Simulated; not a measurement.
# Effective band structure of SmIr2Si2, part 2 of 2

Aim: the bands of SmIr2Si2 unfolded onto the small cell's zone, to see what the superstructure does to them. Spin–orbit coupling is left out of the bands unless a step names it.

DFT, LDA+U, plane-wave PAW, default files, scalar-relativistic.

So far: Set-up; Unfolding onto the small cell.

In doubt: a part-filled 4f shell, where there is one, can sit in one of many states, so energies may not be the lowest and differences between runs may mislead; derivatives with an open 4f shell can jump between states, which bears on forces and vibrations.

**2. Unfolding onto the small cell (continued)**

Electronic bands along the path, in eV, zero at the Fermi level; # counts the bands kept:

| point | up #39 | up #40 | up #41 | up #43 | down #26 | down #27 | down #28 | down #29 |
| --- | --- | --- | --- | --- | --- | --- | --- | --- |
| Γ | 0.34 | 0.44 | 0.64 | 1.84 | -0.27 | 0.36 | 0.38 | 0.64 |
| X | 0.39 | 0.39 | 0.41 | 1.23 | -2.13 | 0.07 | 0.07 | 0.54 |
| M | -0.87 | -0.84 | -0.81 | -0.51 | -1.52 | -1.43 | -1.42 | -0.96 |
| Γ | 0.34 | 0.44 | 0.64 | 1.84 | -0.27 | 0.36 | 0.38 | 0.64 |
| Z | 0.22 | 0.32 | 0.64 | 1.44 | 0.15 | 0.17 | 0.17 | 0.64 |
| R | -0.49 | -0.49 | 0.37 | 1.94 | -1.84 | -0.56 | -0.56 | 0.53 |
| A | -0.85 | -0.79 | -0.62 | -0.49 | -1.52 | -1.44 | -1.43 | -0.88 |
| Z | 0.22 | 0.32 | 0.64 | 1.44 | 0.15 | 0.17 | 0.17 | 0.64 |
| jump to X | 0.39 | 0.39 | 0.41 | 1.23 | -2.13 | 0.07 | 0.07 | 0.54 |
| R | -0.49 | -0.49 | 0.37 | 1.94 | -1.84 | -0.56 | -0.56 | 0.53 |
| jump to M | -0.87 | -0.84 | -0.81 | -0.51 | -1.52 | -1.43 | -1.42 | -0.96 |
| A | -0.85 | -0.79 | -0.62 | -0.49 | -1.52 | -1.44 | -1.43 | -0.88 |

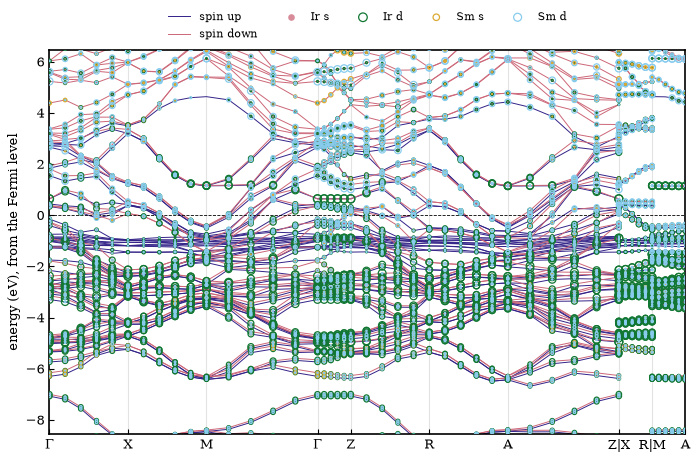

Electronic bands along the path; the two colours are the two spins; dots are coloured as in the legend, and their area grows with the weight.

Peaks of A(k,E) at the labelled points: for each region the eleven nearest the zero at most, each over 6 % of that point's highest, and the highest may be left out; weight and spread sum the levels within three half widths or 0.3 eV, so near peaks share levels. Peaks of the spectral function, the first 40 of 46 rows:

```
point  weight on  E (eV)  A (1/eV)  weight near the peak  rms spread of levels (eV)
    Γ      total   -7.04      1.67                 0.892                      0.037
    Γ      total   -5.28     5.399                 8.647                      0.333
    Γ      total   -4.86     7.712                 7.289                      0.228
    Γ      total   -2.82     9.042                 8.516                      0.222
    Γ      total   -1.76     3.047                 3.197                      0.356
    Γ      total   -0.96     9.926                 8.149                      0.199
    Γ      total    -0.3     4.083                 4.164                      0.303
    Γ      total    0.38      4.05                 3.277                      0.258
    X      total   -8.52     5.259                 3.995                        0.1
    X      total   -6.36     6.207                 4.005                      0.048
    X      total   -3.26     10.19                    13                      0.296
    X      total    -2.8     9.932                 10.99                      0.258
    X      total   -1.58     9.725                 10.03                      0.262
    X      total   -0.98     10.28                 11.98                      0.332
    X      total    1.14     3.435                     2                      0.007
    P      total   -8.52     5.092                     4                      0.109
    P      total   -6.38     6.112                     4                      0.055
    P      total    -3.4     9.312                    10                      0.273
    P      total   -2.92     8.621                    12                      0.371
    P      total    -2.5     7.923                     9                      0.319
    P      total   -1.54     9.059                  10.5                      0.324
    P      total   -0.98     9.385                  11.5                      0.349
    P      total    1.14     3.451                     2                      0.007
    N      total   -5.26     3.879                     4                      0.282
    N      total   -4.66     7.067                     8                      0.358
    N      total   -4.14     7.292                     7                       0.27
    N      total   -3.02     10.88                    10                      0.242
    N      total   -1.04     7.697                     8                      0.282
    N      total   -0.58     4.899                     6                       0.23
    N      total    0.44     3.224                     2                       0.08
    M      total   -5.28     4.892                 7.353                      0.297
    M      total   -4.86     7.119                 6.711                      0.229
    M      total   -2.76     8.143                 7.982                      0.272
    M      total   -1.76     3.717                 4.803                       0.32
    M      total    -1.2     7.603                 8.486                      0.303
    M      total   -0.96     7.868                 7.851                      0.243
    M      total    -0.3     4.274                 4.836                      0.293
    M      total     0.4     4.801                 3.723                      0.233
    S      total   -4.74     7.166                 8.588                      0.332
    S      total   -4.26     5.675                 6.895                      0.309
```

The DOS has structure finer than the step of the table below, so its rows give means over 2 eV, whole bins alone (the curve runs from -19.7 to 2.27 eV). Peaks (eV: height): total -18.1: 26.9, -16.3: 24.1, -3.1: 14.7, -1.0: 25.0; Ir 5d -3.5: 8.48, -3.1: 11.2, -2.4: 12.2, 1.2: 2.69; Sm 4f -1.0: 20.0; Si 3p -5.2: 2.59, -4.6: 2.37, -3.9: 2.66, 0.3: 1.77; Sm 5d -8.6: 0.902, -3.1: 0.776, 0.3: 1.55, 1.3: 1.57.

* holds the states left over by the projection beside any projected weight of its own, shared among the starred shells. Table of DOS by E, zero at the Fermi level; means over each step; 7 of 11 lines; values in states/eV/cell:

| E (eV) | total | Ir 5d | Sm 4f | Si 3p | Sm 5d | Si 3s | Ir 6s |
| --- | --- | --- | --- | --- | --- | --- | --- |
| -18 | 3.00 | 0.0160 | 1.9e-4 | 0.0519 | 0.00796 | 0.0122 | 0.0194 |
| -16 | 3.00 | 0.0223 | 1.8e-4 | 0.0708 | 0.0108 | 0.0207 | 0.0288 |
| -14 | 0 | 0 | 0 | 0 | 0 | 0 | 0 |
| -12 | 0.0627 | 4.1e-4 | 0 | 0.00154 | 0.00101 | 0.0273 | 0.0167 |
| -10 | 1.64 | 0.112 | 0.00174 | 0.152 | 0.122 | 0.746 | 0.331 |
| -8 | 2.29 | 0.525 | 0.0102 | 0.133 | 0.249 | 1.20 | 0.107 |
| -6 | 3.55 | 1.40 | 0.0203 | 1.30 | 0.196 | 0.128 | 0.332 |
| -4 | 9.81 | 6.50 | 0.0968 | 2.13 | 0.452 | 0.0758 | 0.217 |
| -2 | 12.2 | 6.53 | 3.72 | 0.754 | 0.527 | 0.141 | 0.233 |
| 0 | 6.63 | 1.74 | 2.14 | 1.26 | 0.946 | 0.172 | 0.0645 |

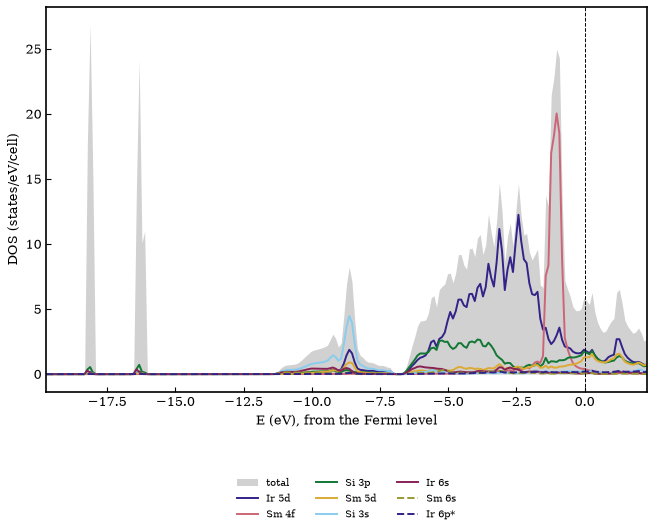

DOS, plotted against E.

This run's widths, added to any smearing of the DOS itself: Gaussian 0.1 eV, Lorentzian 0.05 eV plus 0.08 an eV of depth. Table of intensity by binding energy, zero at the Fermi level; values in % of the maximum within 13 eV:

```
binding energy (eV)  21.2 eV  60 eV  1253.6 eV  1486.7 eV  5950 eV
                  0     19.2   12.4       8.96       10.7     13.7
                  2     77.3   58.5       39.1       49.3     75.5
                  4     63.8   47.5       29.6       38.2     62.4
                  6     17.1   12.5       8.00       10.2     17.4
                  8     7.44   5.35       4.18       5.21     8.39
                 10     3.71   2.79       2.66       3.29     6.15
                 12        -  0.644      0.833       1.06     2.42
                 14        -  0.735       1.47       1.91     5.00
                 16        -   4.62       11.3       14.8     40.1
                 18        -   4.90       12.2       15.9     43.3
```

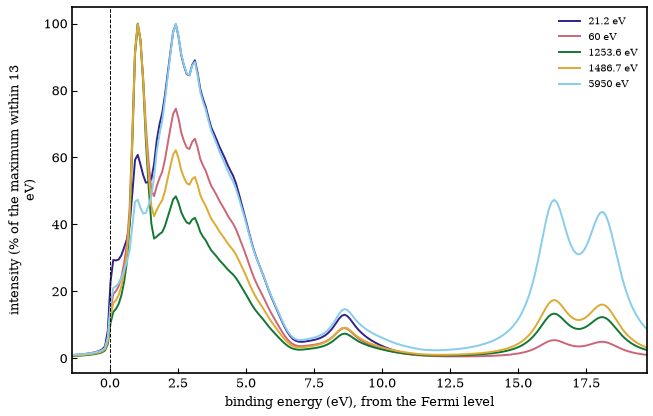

Intensity against binding energy.

Maxima picked by a test of local sharpness, so broad peaks and shoulders can be missing; peaks within 0.45 eV of a curve's cut are left out. Valence peaks, by row:

```
photon energy (eV)  binding energy (eV)  height (% of the maximum within 13 eV)  main shell  its share (%)
              21.2                  8.6                                   13.04       Ir 5d          55.05
              21.2                  3.1                                   89.35       Ir 5d          91.56
              21.2                  2.4                                     100       Ir 5d          92.96
              21.2                    1                                   61.35       Ir 5d          51.74
                60                 18.1                                   4.958       Sm 5p          93.97
                60                 16.3                                   5.437       Sm 5p          92.27
                60                  8.6                                   9.074       Ir 5d          60.25
                60                  3.1                                   65.85       Ir 5d          94.61
                60                  2.4                                   74.76       Ir 5d          94.69
                60                    1                                     100       Sm 4f          73.77
              1254                 18.1                                   12.34       Sm 5p          98.37
              1254                16.35                                   13.36       Sm 5p          97.86
              1254                 8.65                                   7.383       Ir 5d           46.1
              1254                  3.1                                   42.14       Ir 5d          92.79
              1254                  2.4                                   48.53       Ir 5d          91.54
              1254                    1                                     100       Sm 4f          83.38
              1487                 18.1                                    16.1       Sm 5p          98.44
              1487                16.35                                   17.43       Sm 5p          97.95
              1487                  8.6                                   9.163       Ir 5d          48.99
              1487                  3.1                                   54.43       Ir 5d          93.97
              1487                  2.4                                   62.34       Ir 5d          93.23
              1487                    1                                     100       Sm 4f          78.46
              5950                 18.1                                   43.81       Sm 5p             99
              5950                16.35                                   47.33       Sm 5p          98.68
              5950                 8.65                                   14.74       Ir 5d           50.2
              5950                  3.1                                   88.93       Ir 5d           95.6
              5950                  2.4                                     100       Ir 5d           96.6
              5950                    1                                   47.97       Ir 5d          68.76
```

The intensity has structure finer than the step of the table below, so its rows give means over 2.5 eV, whole bins alone (the curve runs from -19.7 to 1.38 eV). Peaks (eV: height): Ir L-beta5 -3.02: 100.0; Si K-beta -4.12: 100.0; Si K-beta, E along x -3.92: 90.2; Si K-beta, E along y -3.92: 90.2; Si K-beta, E along z -4.22: 123, -0.72: 64.1.

Shapes are the site's partial DOS without matrix elements, which overweights lines from ligand s bands. The intensity by emission energy less the core level's binding energy, zero at the Fermi level; means over each step; values in % of the unpolarised maximum:

```
emission energy less the core level's binding energy (eV)  Ir L-beta5  Si K-beta  Si K-beta, E along x  Si K-beta, E along y  Si K-beta, E along z  Si L2,3
                                                    -17.5        4.96       2.74                  2.67                  2.67                  2.89     1.26
                                                    -15.0        7.27       1.98                  1.99                  1.99                  1.97     1.34
                                                    -12.5        11.8       1.91                  2.08                  2.08                  1.56     4.27
                                                    -10.0        21.7       7.94                  9.38                  9.38                  5.05     47.0
                                                     -7.5        42.1       18.4                  20.7                  20.7                  13.8     40.4
                                                     -5.0        79.0       86.2                  82.5                  82.5                  93.7     9.20
                                                     -2.5        95.1       56.4                  52.7                  52.7                  63.7     8.21
                                                      0.0        58.9       30.9                  27.3                  27.3                  37.0     6.34
```

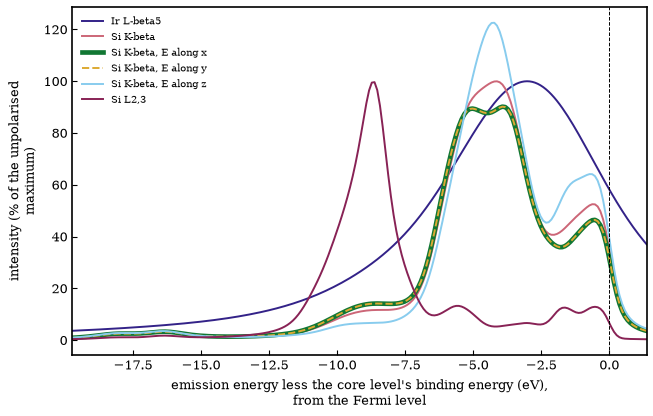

Intensity against emission energy less the core level's binding energy.

Sums over each group's atoms; left-over states aren't shared out by site. Site centres, by row:

```
group  element  shell  occupied states  centre of occupied part (eV)  centre up to the window's top (eV)
  Ir1       Ir     6s            1.365                        -6.241                              -5.915
  Ir1       Ir     5d             16.2                        -3.372                              -3.077
  Ir3       Ir     6s            1.289                        -6.587                              -5.913
  Ir3       Ir     5d            16.11                        -3.317                              -2.814
  Sm5       Sm     6s            1.024                        -5.618                              -5.135
  Sm5       Sm     5p            11.45                        -17.22                              -17.22
  Sm5       Sm     5d            3.894                        -3.956                              -2.001
  Sm5       Sm     4f            11.81                        -1.195                              -1.156
  Si7       Si     3s            2.448                        -8.049                              -7.412
  Si7       Si     3p            5.331                        -4.183                               -3.09
  Si9       Si     3s            2.447                        -7.964                              -7.091
  Si9       Si     3p            5.118                        -4.385                              -3.412
```

Broadened DOS, unweighted empty DOS against E, zero at the Fermi level; read off at these points:

```csv
E (eV),"broadened DOS, unweighted empty DOS (states/eV/cell)"
-0.93,4.8e-5
-0.62,0.0105
-0.33,0.372
-0.03,2.53
0.28,4.54
0.47,4.26
0.78,3.82
1.07,4.73
1.27,5.08
1.38,4.89
1.68,3.74
```

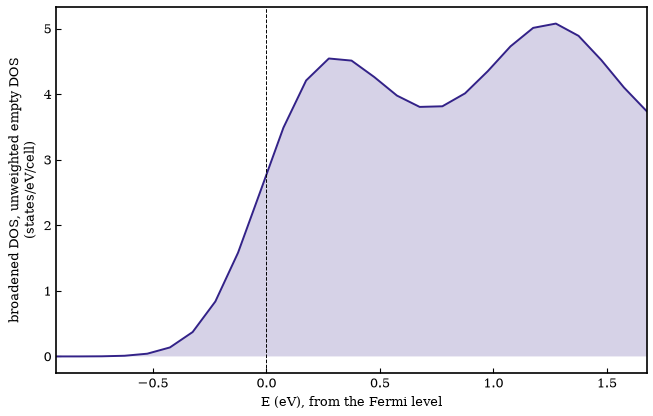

Broadened DOS, unweighted empty DOS against E.

Recipe: projected DOS times atomic cross section and asymmetry factor (linear light, 0° from the polarisation), occupied states only, Fermi edge at 20 K, a Lorentzian width of 0.05 eV growing by 0.08 eV per eV of binding energy, and a resolution of 0.1 eV. Curves are cut 10 eV under the photon energy, above any shell that the free atom's threshold puts out of reach, or at the lower edge of the window: 11.2 eV at 21.2 eV, 19.8 eV at 60 eV, 19.8 eV at 1253.6 eV, 19.8 eV at 1486.7 eV and 19.8 eV at 5950 eV. A star in tables and legends marks shells that hold the states left over by the projection (1.0 % of the filled ones), a stand-in for orbitals that the files don't project on. Matrix elements of the solid and inelastic losses aren't modelled, nor non-dipole terms, which matter above 3 keV.

Share of each shell in the spectrum's area (%), by photon energy:

| shell | 21.2 eV | 60 eV | 1253.6 eV | 1486.7 eV | 5950 eV |
| --- | --- | --- | --- | --- | --- |
| Ir 6s | 0.1 | 0.1 | 0.7 | 0.8 | 2.2 |
| Ir 5d | 81.6 | 71.2 | 53.9 | 57.9 | 60.0 |
| Sm 5p | 0.0 | 5.6 | 17.5 | 18.7 | 31.9 |
| Sm 5d | 10.6 | 1.3 | 1.9 | 1.8 | 1.0 |
| Sm 4f | 4.3 | 16.1 | 21.9 | 16.9 | 1.7 |
| Si 3s | 1.1 | 2.3 | 2.9 | 2.8 | 2.5 |
| Si 3p | 1.6 | 3.4 | 0.8 | 0.7 | 0.1 |

Cross sections used, in Mb an electron:

```csv
shell,21.2 eV,60 eV,1253.6 eV,1486.7 eV,5950 eV
Ir 6s,0.068,0.013,3.8e-4,2.9e-4,2.7e-5
Ir 5d,4.0,0.98,0.0029,0.0021,7.8e-5
Sm 5p,-,0.20,0.0023,0.0017,1.0e-4
Sm 5d,2.7,0.12,8.0e-4,5.5e-4,1.2e-5
Sm 4f,0.24,0.87,0.0035,0.0019,8.2e-6
Si 3s,0.13,0.15,7.8e-4,5.3e-4,1.6e-5
Si 3p,0.15,0.13,1.5e-4,8.8e-5,7.5e-7
```

States with weight above 0.08 nearest the zero at N of the zone, within the window kept, -9.0 to 1.7 eV (levels that the program groups as degenerate share a row):

```
E (eV)  weight, total  spin
 -1.37           1.00    up
 -1.20           1.00    up
 -1.08           1.00    up
 -1.04           1.00    up
 -0.98           1.00    up
 -0.85           1.00    up
 -0.56           1.00  down
 -0.49           1.00    up
  0.37           1.00    up
  0.53           1.00  down
```

At the Fermi level the DOS is 5.87 states/eV a cell, and on the broadened curves Ir 5d holds 32 % of the total there.

**3. Summary of results**

| Item | Value |
| --- | --- |
| least gap of the main run, on its meshes and path | under 0.05 eV or none |
| weight of the stored levels near the edges (6 eV each way at most) held by levels of under half a state | 3 %, in 1.1 levels a point |
| strongest listed peak within 13 eV of the zero, at 1486.7 eV | 1.0 eV binding, mostly Sm 4f |
| strongest listed peak within 13 eV of the zero, at 21.2 eV | 2.4 eV binding, mostly Ir 5d |
| Ir 5d centre of the filled part | -3.34 eV (8.1 states an atom) |

In SmIr2Si2, 8 % of the unfolded weight of the stored levels near the edges (6 eV each way at most) lies in levels of weight 0.8 or more, which follow one band of the small cell, and 3 % in levels under 0.5 (counting the strongest levels, 40 or so a point); close or degenerate levels can share a band's weight without a visible splitting, and the cell has no clear gap on its mesh. At 21.2 eV the valence spectrum has its highest listed peaks within 10.8 eV at 1.0 eV (Ir 5d), 2.4 eV (Ir 5d) and 3.1 eV (Ir 5d). At 1486.7 eV the valence spectrum has its highest listed peaks within 13 eV at 1.0 eV (Sm 4f), 2.4 eV (Ir 5d) and 3.1 eV (Ir 5d). The shell named is the one with most of the intensity, cross sections included, not always the one with most states there. The state is magnetic, reached from one typed start; no other magnetic start was tried. The structure comes from a computed Materials Project entry, not from a measurement. Band theory can't give the multiplets or the screened and unscreened peaks that open f shells show in photoemission, so the f part is a rough guide. Spin–orbit coupling is left out, which matters for the heavy atoms here. The cell isn't relaxed at this level (forces up to 0.82 eV/Å). The small cell is a construct: the lattice that results if the sites told apart by the superstructure are taken as alike. No such crystal need exist. Point labels of the unfolded spectra are those of the small cell's ideal zone; band tables of other cells use their own zones, and a strained cell shifts the points a little. In an ordered cell, fractional weights come from the new period, which folds the small cell's bands onto each other and mixes them.

Cost of the run (SCF, states at listed k-points, bands and DOS, LDA+U, spin-polarised, SmSi2Ir2, 10 atoms, k-mesh 8×8×4, cutoff 420 eV, dense mesh 12×12×6): 12 min of wall time on 4 threads of Intel Xeon Platinum 8259CL at 2.50GHz (Skylake/Cascade Lake), shared host.

[Logs are printed without paths, hosts, clocks, repeated set-up lines and the standing remarks that a program may print on its own settings, such as how far it seeks lower states.]

[Hosts, paths, dates, database ids (printed as entryN), source tags and the programs' standing remarks are cut or masked in the printed files.]

[Maps of the electrostatic potential energy from the program leave out the sawtooth potential of an applied field or a dipole correction, so their vacuum need not be flat; work functions include it.]
